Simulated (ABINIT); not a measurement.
## NMR shielding calculation, with input and output: MgS (part 1 of 2)

- system: MgS (Fm-3m, 2 atoms in the cell)
- method: Kohn-Sham DFT of a periodic cell, LDA, JTH PAW LDA v2.0, no spin polarisation (ABINIT 10.8.3)

The structure derives from an entry of the Crystallography Open Database.

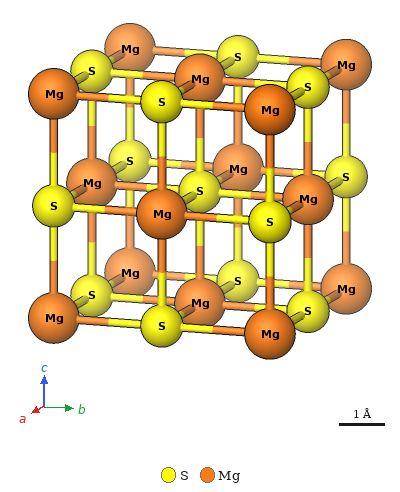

Fig. 1: The structure as given in the input (ball-and-stick view of the cell 4 times as large as that of the calculation, set on its symmetry axes, seen slightly off an axis).

### Input
```
ndtset 2

pp_dirpath "./"
pseudos "S.LDA_PW-JTH.xml, Mg.LDA_PW-JTH.xml"

acell 3.6792887145 3.6792887145 3.6792887145 Angstrom
rprim
     0.0000000000     0.7071067812     0.7071067812
     0.7071067812     0.0000000000     0.7071067812
     0.7071067812     0.7071067812     0.0000000000
ntypat 2
znucl 16 12
natom 2
typat 1 2
xred
            1/2            1/2            1/2
            0.0            0.0            0.0

ecut 15.0
pawecutdg 30.0

kptopt 3
ngkpt 4 4 4
nshiftk 4
shiftk
     0.5000000000     0.5000000000     0.5000000000
     0.5000000000     0.0000000000     0.0000000000
     0.0000000000     0.5000000000     0.0000000000
     0.0000000000     0.0000000000     0.5000000000
istwfk *1

ixc 7

nband 8
occopt 1

nstep 80
diemac 6.0

prteig 0
prtebands 0
prtden 0
prtpot 0

nsym 1
symmorphi 0
usexcnhat 0
pawcpxocc 2
optforces 0
optstress 0

nucdipmom1
  0.0 0.0 0.0
  1.0 0.0 0.0
tolvrs1 1.0e-11

nucdipmom2
  0.0 0.0 0.0
  1.0 0.0 0.0
getwfk2 1
iscf2 -3
rfddk2 1
rfdir2 1 1 1
nqpt2 1
qpt2 0.0 0.0 0.0
tolwfr2 1.0e-18
orbmag2 2
prtwf2 0
```

Machine: 1 thread of Arm Neoverse V1, 24 GiB of memory available, shared host.

Launch command:
```bash
abinit run.abi > log 2>&1
```

### The program's output
```
.Version 10.8.3 of ABINIT
 DATASET    1 : space group P1 (#  1); Bravais aP (primitive triclinic)
================================================================================
 Values of the parameters that define the memory need for DATASET  1.
     intxc =       0    ionmov =       0      iscf =      17    lmnmax =       8
     lnmax =       4     mgfft =      27  mpssoang =       2    mqgrid =    3001
     natom =       2  nloc_mem =       2    nspden =       1   nspinor =       1
    nsppol =       1      nsym =       1    n1xccc =       1    ntypat =       2
    occopt =       1   xclevel =       1
       mpw =         667          nfft =       19683          nkpt =         256
 PAW method is used; the additional fine FFT grid is defined by:
   mgfftf=        36    nfftf =     46656
================================================================================
================================================================================

 DATASET    2 : space group P1 (#  1); Bravais aP (primitive triclinic)
================================================================================
 Values of the parameters that define the memory need for DATASET  2 (RF).
     intxc =       0      iscf =      -3    lmnmax =       8     lnmax =       4
     mgfft =      27  mpssoang =       2    mqgrid =    3001     natom =       2
  nloc_mem =       2    nspden =       1   nspinor =       1    nsppol =       1
      nsym =       1    n1xccc =       1    ntypat =       2    occopt =       1
   xclevel =       1
      nfft =       19683          nkpt =         256
================================================================================
================================================================================

--------------------------------------------------------------------------------
------------- Echo of variables that govern the present computation ------------
--------------------------------------------------------------------------------
 -outvars: echo values of preprocessed input variables --------
            acell      6.9528480085E+00  6.9528480085E+00  6.9528480085E+00 Bohr
              amu      3.20660000E+01  2.43050000E+01
           diemac      6.00000000E+00
             ecut      1.50000000E+01 Hartree
           getwfk1          0
           getwfk2          1
             iscf1         17
             iscf2         -3
              ixc           7
           jdtset        1    2
                       outvar_i_n : Printing only first  50 k-points.
           kptopt           3
         kptrlatt        4   -4    4     -4    4    4     -4   -4    4
          kptrlen      3.93312478E+01
            natom           2
            nband           8
           ndtset           2
            ngfft          27      27      27
          ngfftdg          36      36      36
             nkpt         256
             nqpt1          0
             nqpt2          1
            nstep          80
             nsym           1
           ntypat           2
        nucdipmom      0.0000000000E+00  0.0000000000E+00  0.0000000000E+00
                       1.0000000000E+00  0.0000000000E+00  0.0000000000E+00
        optdriver1          0
        optdriver2          1
        optforces           0
        optstress           0
           orbmag1          0
           orbmag2          2
        pawcpxocc           2
        pawecutdg      3.00000000E+01 Hartree
           prtden           0
        prtebands           0
           prteig           0
            prtwf1          1
            prtwf2          0
            rfddk1          0
            rfddk2          1
            rprim      0.0000000000E+00  7.0710678120E-01  7.0710678120E-01
                       7.0710678120E-01  0.0000000000E+00  7.0710678120E-01
                       7.0710678120E-01  7.0710678120E-01  0.0000000000E+00
           shiftk      5.00000000E-01  5.00000000E-01  5.00000000E-01
          spgroup           1
        symmorphi           0
           tolvrs1     1.00000000E-11
           tolvrs2     0.00000000E+00
           tolwfr1     0.00000000E+00
           tolwfr2     1.00000000E-18
            typat      1  2
        usexcnhat           0
           useylm           1
                       outvars : Printing only first  50 k-points.
           xangst      2.6016500000E+00  2.6016500000E+00  2.6016500000E+00
                       0.0000000000E+00  0.0000000000E+00  0.0000000000E+00
            xcart      4.9164059755E+00  4.9164059755E+00  4.9164059755E+00
                       0.0000000000E+00  0.0000000000E+00  0.0000000000E+00
             xred      5.0000000000E-01  5.0000000000E-01  5.0000000000E-01
                       0.0000000000E+00  0.0000000000E+00  0.0000000000E+00
            znucl       16.00000   12.00000

================================================================================

 chkinp: Checking input parameters for consistency, jdtset=   1.

 chkinp: Checking input parameters for consistency, jdtset=   2.

================================================================================
== DATASET  1 ==================================================================

--- !DatasetInfo
iteration_state: {dtset: 1, }
dimensions: {natom: 2, nkpt: 256, mband: 8, nsppol: 1, nspinor: 1, nspden: 1, mpw: 667, }
cutoff_energies: {ecut:  15.0, pawecutdg:  30.0, }
electrons: {nelect:   1.60000000E+01, charge:   0.00000000E+00, occopt:   1.00000000E+00, tsmear:   1.00000000E-02, }
meta: {optdriver: 0, ionmov: 0, optcell: 0, iscf: 17, paral_kgb: 0, }
...

 Exchange-correlation functional for the present dataset will be:
  LDA: Perdew-Wang 92 LSD fit to Ceperley-Alder data - ixc=7
  J.P.Perdew and Y.Wang, PRB 45, 13244 (1992)

 Real(R)+Recip(G) space primitive vectors, cartesian coordinates (Bohr,Bohr^-1):
 R(1)=  0.0000000  4.9164060  4.9164060  G(1)= -0.1017003  0.1017003  0.1017003
 R(2)=  4.9164060  0.0000000  4.9164060  G(2)=  0.1017003 -0.1017003  0.1017003
 R(3)=  4.9164060  4.9164060  0.0000000  G(3)=  0.1017003  0.1017003 -0.1017003
 Unit cell volume ucvol=  2.3766937E+02 bohr^3
 Angles (23,13,12)=  6.00000000E+01  6.00000000E+01  6.00000000E+01 degrees

 Coarse grid specifications (used for wave-functions):

 getcut: wavevector=  0.0000  0.0000  0.0000  ngfft=  27  27  27
         ecut(hartree)=     15.000   => boxcut(ratio)=   2.14804

 Fine grid specifications (used for densities):

 getcut: wavevector=  0.0000  0.0000  0.0000  ngfft=  36  36  36
         ecut(hartree)=     30.000   => boxcut(ratio)=   2.09997

--- Pseudopotential description ------------------------------------------------
- pspini: atom type   1  psp file is ./S.LDA_PW-JTH.xml
 Pseudopotential format is: paw10
 basis_size (lnmax)=  4 (lmn_size=  8), orbitals=   0   0   1   1
 Spheres core radius: rc_sph= 1.90380259
 Shapefunction is SIN type: shapef(r)=[sin(pi*r/rshp)/(pi*r/rshp)]**2
 Radius for shape functions =  1.40128485
 Compensation charge density is not taken into account in XC energy/potential

- pspini: atom type   2  psp file is ./Mg.LDA_PW-JTH.xml
 Pseudopotential format is: paw10
 basis_size (lnmax)=  4 (lmn_size=  8), orbitals=   0   0   1   1
 Spheres core radius: rc_sph= 1.90157919
 Shapefunction is SIN type: shapef(r)=[sin(pi*r/rshp)/(pi*r/rshp)]**2
 Radius for shape functions =  1.70710089
 Compensation charge density is not taken into account in XC energy/potential

   2.19006546E+02                                ecore*ucvol(ha*bohr**3)
--------------------------------------------------------------------------------

================================================================================

--- !BeginCycle
iteration_state: {dtset: 1, }
solver: {iscf: 17, nstep: 80, nline: 4, wfoptalg: 10, }
tolerances: {tolvrs: 1.00E-11, }
...

     iter   Etot(hartree)      deltaE(h)  residm     nres2
 ETOT  1  -72.291949406307    -7.229E+01 7.869E+00 4.756E-01
 ETOT  2  -73.993901158543    -1.702E+00 2.923E-02 3.669E+00
 ETOT  3  -73.980753909785     1.315E-02 4.799E-04 1.981E+00
 ETOT  4  -73.977140292437     3.614E-03 3.363E-06 1.520E+00
 ETOT  5  -73.965897507055     1.124E-02 2.377E-04 5.957E-02
 ETOT  6  -73.965548881182     3.486E-04 8.105E-06 3.019E-04
 ETOT  7  -73.965552049440    -3.168E-06 1.056E-07 1.653E-04
 ETOT  8  -73.965551081182     9.683E-07 3.380E-08 2.168E-05
 ETOT  9  -73.965550938494     1.427E-07 5.276E-09 1.235E-06
 ETOT 10  -73.965550931617     6.877E-09 2.171E-10 8.081E-09
 ETOT 11  -73.965550931665    -4.864E-11 2.416E-12 4.958E-10
 ETOT 12  -73.965550931665     7.816E-13 4.656E-14 1.852E-10
 ETOT 13  -73.965550931664     5.684E-13 3.794E-14 2.598E-11
 ETOT 14  -73.965550931664    -7.105E-14 6.402E-15 1.778E-12

 At SCF step   14       nres2   =  1.78E-12 < tolvrs=  1.00E-11 =>converged.

--- !ResultsGS
iteration_state: {dtset: 1, }
comment   : Summary of ground state results
lattice_vectors:
- [  0.0000000,   4.9164060,   4.9164060, ]
- [  4.9164060,   0.0000000,   4.9164060, ]
- [  4.9164060,   4.9164060,   0.0000000, ]
lattice_lengths: [   6.95285,    6.95285,    6.95285, ]
lattice_angles: [ 60.000,  60.000,  60.000, ] # degrees, (23, 13, 12)
lattice_volume:   2.3766937E+02
convergence: {deltae: -7.105E-14, res2:  1.778E-12, residm:  6.402E-15, diffor:  0.000E+00, }
etotal    :  -7.39655509E+01
entropy   :   0.00000000E+00
fermie    :   1.85214621E-01
cartesian_stress_tensor: null
pressure_GPa: null
xred      :
- [  5.0000E-01,   5.0000E-01,   5.0000E-01,  S]
- [  0.0000E+00,   0.0000E+00,   0.0000E+00, Mg]
cartesian_forces: null
force_length_stats: {min: null, max: null, mean: null, }
...

 Integrated electronic density in atomic spheres:
 ------------------------------------------------
 Atom  Sphere_radius  Integrated_density
    1        1.90380          3.64505683
    2        1.90158          8.18375429

================================================================================

 ----iterations are completed or convergence reached----

 Mean square residual over all n,k,spin=   18.758E-16; max=  64.016E-16
 reduced coordinates (array xred) for    2 atoms
       0.500000000000      0.500000000000      0.500000000000
       0.000000000000      0.000000000000      0.000000000000
 rms dE/dt=  0.0000E+00; max dE/dt=  0.0000E+00; dE/dt below (all hartree)
    1       0.000000000000      0.000000000000      0.000000000000
    2       0.000000000000      0.000000000000      0.000000000000

 cartesian coordinates (angstrom) at end:
    1      2.60165000001558     2.60165000001558     2.60165000001558
    2      0.00000000000000     0.00000000000000     0.00000000000000
 length scales=  6.952848008548  6.952848008548  6.952848008548 bohr
              =  3.679288714500  3.679288714500  3.679288714500 angstroms
 Fermi (or HOMO) energy (hartree) =   0.18521   Average Vxc (hartree)=  -0.36588
 Eigenvalues (hartree) for nkpt= 256  k points:
 kpt#   1, nband=  8, wtk=  0.00391, kpt= -0.1250 -0.2500  0.0000 (reduced coord)
  -2.52904   -1.33270   -1.33132   -1.32997   -0.25643    0.10207    0.16623    0.16822
 prteigrs : prtvol=0 or 1, do not print more k-points.
```

Timing: the ABINIT run behind this (2 atoms in its input) took 9.6 min of wall time on one thread of Arm Neoverse V1. The machine was shared with other jobs, which can slow a run.
